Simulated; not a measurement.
# GaN (P6_3mc): Pb_Ga, q = 0, part 2 of 2

Wanted: the geometry of Pb_Ga at charge 0 in GaN (P6_3mc), and the states that it brings. We take a cell of 72 host atoms with 1 Ga taken out and 1 Pb put in.

Plane-wave PAW DFT, r2SCAN; relaxation and single points of a defect supercell.

So far: Set-up; Geometry, r2SCAN.

## 3. Single point on the relaxed structure

Level of this step: plane-wave PAW DFT, r2SCAN; single point of a neutral defect supercell on the structure relaxed with r2SCAN; PAW set soft_1.

Defect states can disperse in a cell of this size, so the energy is taken again at a 2×2×2 shifted mesh, on the relaxed structure. This run also reports how far each state near the gap is spread, and the spin density at the nuclei.

The sampling is now a 2×2×2 shifted mesh.

The input, q0_M1.point/input.yaml:

```yaml
crystal:
  checkpoint: "../q0_M1.relax.run"
  host: checkpoint
basis:
  ecutwfc: 500
  xc_grid: 2
hamiltonian:
  xc: r2scan
  pseudopotentials: { kind: paw, paw: { folder: soft_1 } }
kpoints:
  mp_grid: { grid: [2, 2, 2], shift: [0.5, 0.5, 0.5] }
magnetization:
  spin_polarized: true
  initial_magnetization: 1
  spin_locking: { lock_magnetization: hard }
scf:
  occupations: { method: fermi_dirac, width: 0.01 }
  max_iter: 100
output:
  forces: true
  eigenvalues: true
  charged_corrections:
    epsilon: [5.83, 5.83, 6.02]
    static_epsilon: [10.1, 10.1, 11.19]
    defect_position: [0.444444, 0.555556, 0.499553]
  eigenstates: { localisation: true }
  populations: true
  efg: {}
checkpoint:
  read: "../q0_M1.relax.run"
  write: "../q0_M1.point.run"
  compress: false
  write_wavefunctions: false
  write_every: 100000
```

The run is started by

```bash
dft run input.yaml --threads 4 --pin off --max-ram 15073MiB --backend cpu --events-out ev --progress --plain --runs-dir out
```

Numbers of over 12 decimals in the logs are rounded to 6 here.

The program printed:

```text
[...]
crystal.checkpoint: the structure is that of <dir>, a `relax` run, at its step 7: its result, under r2scan at a charge of 0 e; 72 atoms read, 0 with a starting moment; crystal.structure_sha256 for this input is
Pb: output.efg is read without spin–orbit coupling, which moves field gradients at and beside such atoms by some per cent and up to a factor of two; PAW files take it under magnetization.noncollinear and magnetization.spin_orbit
[...]
Crystal: 72 atoms, lattice volume = 818.845 Å³
Basis set: ecut = 500 eV, 20899 PW (Γ), exchange–correlation on 144×144×160 points (8 copies of the dense FFT grid, shifted against one another)
Bands: 397, of which v1, the nominal top of the filled ones, is band 325 counted from 1 (324 counted from 0)
Symmetry: 1 space group operations
[...]
k-points: 4 of 8 (time reversal used)
[...]
Stability of the state it starts from, as read at its close in the collinear treatment: not read, because the mixer in use, unlike msr1, does not test its closes by its own steps (another_mixer); its run was given moments
Starting moments: Σ|m| = 1 μB on 72 of 72 sites; this step starts from the density that it was given
[...]
SCF iter   9: F=-158477.902702 eV  HF=-158477.902702 eV  |F-HF|=4.20e-8  |Δ(HF+E_count)|=   3.71e-8  Δρ=2.37e-6 (↑2.35e-6 ↓2.37e-6)  dr2=8.74e-8  dr2_τ=6.41e-10  dr2_m=5.29e-10  M=1.000 μB ∫|m|=1.245 μB  ethr=1.54e-11  ⟨swp⟩=4.9  Hψ=10688  notcnv=0
SCF 1 converged in 9 iterations: F = -158477.902702 eV  dr2 = 8.74e-8
[...]
this state was not tested for a lower state beside it, because the mixer in use, unlike msr1, does not test its closes by its own steps (another_mixer; see scf.mixing.algorithm and scf.lower_state_search)
SCF converged after 9 iterations
Magnetization: 1.0000 μB (325.0000 up, 324.0000 down)
Absolute magnetization: 1.1927 μB (∫|ρ↑−ρ↓|, with the PAW one-centre terms)
[...]
Per-site moments (μB) at R_I (Å): [(0.000101761, 0.799736), (-0.000217578, 0.787420), (0.000239509, 0.802255), [... 69 left out ...]
Free energy (F): -158477.902702 eV
[...]
Internal energy: -158477.902702 eV  (E = F + TS)
E sigma→0 (E₀):  -158477.902702 eV
Fermi energy:    12.054159 (↑ 12.445354, ↓ 10.982221) eV
[...]
--- Forces (eV/Å), atoms counted from 1 ---
  atom   1  Ga    -0.01464229    -0.00272817    -0.00270774
  atom   2  Ga    -0.03555996    -0.04796996    -0.00250463
  [... 7 atoms left out ...]
  atom  10  Ga     0.00511188    -0.00252114     0.00425443
  atom  11  N      0.07475542     0.09272601     0.00518285
  [... 14 atoms left out ...]
  atom  26  Ga     0.01599000    -0.02184675     0.00869401
  [... 7 atoms left out ...]
  atom  34  Pb     0.00208111     0.00249652    -0.00157309
  atom  35  N      0.00079740    -0.00374316     0.02380565
  [... 4 atoms left out ...]
  atom  40  N      0.00040030     0.00498129    -0.02368668
  [... 2 atoms left out ...]
  atom  43  N     -0.04051020    -0.10205057     0.00790843
  [... 14 atoms left out ...]
  atom  58  Ga     0.02479397    -0.00307125     0.00860102
  [... 7 atoms left out ...]
  atom  66  Ga     0.02298448     0.05079549    -0.00225664
  [... 6 atoms left out ...]
  max |Σ_I F_I| component: 6.07e-3 eV/Å
--- PAW observables at the nuclei: V_zz in 10²¹ V/m², potentials from the cell's mean, atoms counted from 1 ---
  [... 2 lines on atoms farther from the defect left out ...]
  atom   2  Ga V_zz =    +1.968257   η = 0.9536   by run symmetry: allowed
            electrostatic potential = -4135.680983 V   contact ρ = 191345.048660 e/Å³   contact ρ_s (e/Å³): all electrons -0.066465, valence -0.064314
  [... 14 lines on atoms farther from the defect left out ...]
  atom  10  Ga V_zz =    -1.952194   η = 0.9893   by run symmetry: allowed
[...]
atom  11  N  V_zz =    +0.269372   η = 0.9869   by run symmetry: allowed
[...]
atom  26  Ga V_zz =    +1.906479   η = 0.9097   by run symmetry: allowed
[...]
atom  34  Pb V_zz =    +3.423860   η = 0.2058   by run symmetry: allowed
[...]
atom  35  N  V_zz =    +0.276135   η = 0.7086   by run symmetry: allowed
[...]
atom  40  N  V_zz =    -0.500858   η = 0.0053   by run symmetry: allowed
[...]
atom  43  N  V_zz =    +0.268298   η = 0.9670   by run symmetry: allowed
[...]
atom  58  Ga V_zz =    +1.907233   η = 0.9178   by run symmetry: allowed
[...]
atom  66  Ga V_zz =    +1.968912   η = 0.9394   by run symmetry: allowed
[...]
--- Band table (eV; the first three rows and the last of 8) ---
[...]
[... further k-points left out ...]
--- Löwdin populations: 72 sites ---
  site symbol       q [e]    m [muB]
     0     Ga     12.1472     0.0001
     1     Ga     12.1641    -0.0008
  [... 7 atoms left out ...]
     9     Ga     12.1640    -0.0012
    10      N      5.8238     0.1782
  [... 14 atoms left out ...]
    25     Ga     12.1635    -0.0008
  [... 7 atoms left out ...]
    33     Pb     12.8982     0.1650
    34      N      5.8250     0.1653
  [... 4 atoms left out ...]
    39      N      5.8241     0.2280
  [... 2 atoms left out ...]
    42      N      5.8239     0.1767
  [... 14 atoms left out ...]
    57     Ga     12.1635    -0.0008
  [... 7 atoms left out ...]
    65     Ga     12.1641    -0.0007
  [... 6 atoms left out ...]
  spilling = 0.001842 (of n_electrons = 649.000000)
```

Wall time 5.5 min (4 threads of Arm Neoverse V2, shared host); peak memory 8 GiB.

Under r2SCAN at a 2×2×2 shifted mesh the largest force component on this structure is 0.10 eV/Å, so it isn't at rest in these settings.

From eigenstates.tsv, first k-point; energies on the run's zero. The participation number counts the atoms that a state is spread over, of 72; bands count from 0.

| spin | band | energy (eV) | occupation | participation | largest share on | share |
| --- | --- | --- | --- | --- | --- | --- |
| down | 318 | 9.082 | 1.00 | 41.8 | N7 | 0.05 |
| down | 319 | 9.126 | 1.00 | 44.4 | N11 | 0.05 |
| down | 320 | 9.151 | 1.00 | 42.0 | N11 | 0.05 |
| down | 321 | 9.199 | 1.00 | 43.2 | N40 | 0.04 |
| down | 322 | 9.395 | 1.00 | 43.8 | N40 | 0.05 |
| down | 323 | 9.453 | 1.00 | 38.8 | N35 | 0.07 |
| down | 324 | 12.533 | 0.00 | 8.0 | Pb34 | 0.21 |
| down | 325 | 13.656 | 0.00 | 67.2 | Pb34 | 0.02 |
| down | 326 | 14.290 | 0.00 | 58.2 | Pb34 | 0.03 |
| down | 327 | 14.374 | 0.00 | 55.2 | Pb34 | 0.04 |
| down | 328 | 14.586 | 0.00 | 66.3 | Pb34 | 0.03 |
| up | 319 | 9.071 | 1.00 | 38.8 | N51 | 0.05 |
| up | 320 | 9.104 | 1.00 | 44.3 | N28 | 0.04 |
| up | 321 | 9.143 | 1.00 | 45.8 | N15 | 0.04 |
| up | 322 | 9.345 | 1.00 | 48.2 | N15 | 0.03 |
| up | 323 | 9.398 | 1.00 | 46.9 | N27 | 0.04 |
| up | 324 | 11.783 | 1.00 | 7.3 | Pb34 | 0.22 |
| up | 325 | 13.616 | 0.00 | 67.4 | Pb34 | 0.02 |
| up | 326 | 14.231 | 0.00 | 51.8 | Pb34 | 0.06 |
| up | 327 | 14.310 | 0.00 | 49.2 | Pb34 | 0.06 |
| up | 328 | 14.543 | 0.00 | 63.7 | Pb34 | 0.04 |
| up | 329 | 14.669 | 0.00 | 64.2 | Pb34 | 0.03 |

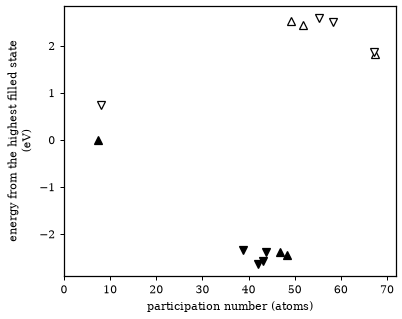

States next to the filling edge at the first k-point: energy against spread. Filled marks are occupied, open marks empty; triangles up and down are the spins.

Under r2SCAN at the first k-point of a 2×2×2 shifted mesh, the highest filled state is spin up, spread over 7 of 72 atoms, and the lowest empty one, 0.75 eV above it, is spin down, spread over 8 of 72 atoms.

Löwdin populations of the atoms near the centre, and their excess over far atoms of the same element, which can also hold differences between inequivalent host sites (the log counts sites from 0):

| atom | distance from the centre (Å) | electrons | excess |
| --- | --- | --- | --- |
| Pb34 | 0.03 | 12.898 | - |
| N35 | 2.19 | 5.825 | 0.003 |
| N43 | 2.22 | 5.824 | 0.002 |
| N11 | 2.22 | 5.824 | 0.002 |
| N40 | 2.29 | 5.824 | 0.002 |
| Ga26 | 3.21 | 12.164 | 0.016 |
| Ga58 | 3.22 | 12.163 | 0.016 |
| Ga2 | 3.22 | 12.164 | 0.017 |

The largest moments in the atoms' spheres: N40 0.19, N11 0.15, N43 0.15, N35 0.14, Pb34 0.08, N59 0.01 μB.

Isotropic hyperfine couplings from the contact spin densities (Fermi contact term with core polarisation, no dipolar part), the largest:

| atom | isotope | distance from the centre (Å) | contact spin density (e/Å³) | A (MHz) |
| --- | --- | --- | --- | --- |
| Pb34 | 207Pb | 0.03 | 174 | 24442.9 |
| N40 | 14N | 2.29 | 1.29 | 61.9 |
| N11 | 14N | 2.22 | 1.03 | 49.6 |
| N43 | 14N | 2.22 | 1.03 | 49.4 |
| N35 | 14N | 2.19 | 1.00 | 48.1 |
| Ga13 | 69Ga | 3.26 | -0.166 | -26.5 |
| Ga45 | 69Ga | 3.26 | -0.166 | -26.4 |
| Ga37 | 69Ga | 3.26 | -0.165 | -26.3 |
| Ga10 | 69Ga | 3.22 | -0.0935 | -14.9 |
| Ga42 | 69Ga | 3.22 | -0.0925 | -14.8 |

From the caveats of place-levels on the r2SCAN run of this state at a 2×2×2 shifted mesh, each cut to its opening words:

- charge 0 (1 μB): its displacements don't fall off away from the defect: farther atoms stand 0.017 Å off the host's places
- charge 0 (1 μB): flagged: stability check not made

## 4. Outcome

```
charge                                                                 : 0
total moment                                                           : 1.00 μB, locked in the input
energy gained in the first finished relaxation of this state as set up : 5.55 eV, from the randomly displaced start
largest displacement from the ideal sites                              : 0.35 Å
neighbours of Pb34                                                     : N 2.22, N 2.22, N 2.22, N 2.27, Ga 3.21, Ga 3.21, Ga 3.22, Ga 3.22, Ga 3.23, Ga 3.23, Ga 3.23, Ga 3.23, Ga 3.24, N 3.25 Å
move of Pb34 off its site                                              : 0.04 Å
highest filled state at the first k-point                              : spin up, spread over 7 of 72 atoms
lowest empty state at the first k-point                                : 0.75 eV above it, spin down, spread over 8 of 72 atoms
largest moment in an atom's sphere                                     : 0.19 μB on N40
largest contact hyperfine coupling                                     : 24443 MHz (207Pb, Pb34)
```

What this shows: At charge 0 the cell relaxes by 5.55 eV from its start (a figure that depends in part on that start) in its first finished relaxation; after the last one (r2SCAN) atoms stand up to 0.35 Å from the ideal sites; at the first k-point the highest filled state is spread over 7 of 72 atoms and the lowest empty one lies 0.75 eV above it. place-levels (r2SCAN) holds charge 0 at 1 μB, and puts (+1/0) at 2.12 eV and (0/−1) at 2.57 eV above the valence top, with a gap of 2.35 eV. The energy fell by 5.550 eV from the randomly displaced start; against the sites as typed, N40 ends farthest off, by 0.35 Å, once the mean shift is taken out. What this leaves open: r2SCAN makes the gap too small and tends to spread out bound carriers; spin–orbit coupling, which can matter with heavy atoms, is left out; force components of up to 0.10 eV/Å remain in a run at the final settings.

[Logs are printed without paths, hosts, clocks, repeated set-up lines and the standing remarks that a program may print on its own settings, such as how far it seeks lower states.]

[Hosts, paths, dates, database ids (printed as entryN), source tags and the programs' standing remarks are cut or masked in the printed files.]

[A defect's name tells the site on which it was built; relaxed atoms can leave that site.]

[For some hosts the program warned that the k-mesh of the response run may be too coarse for force constants and the static dielectric constant; such warnings are not shown here.]
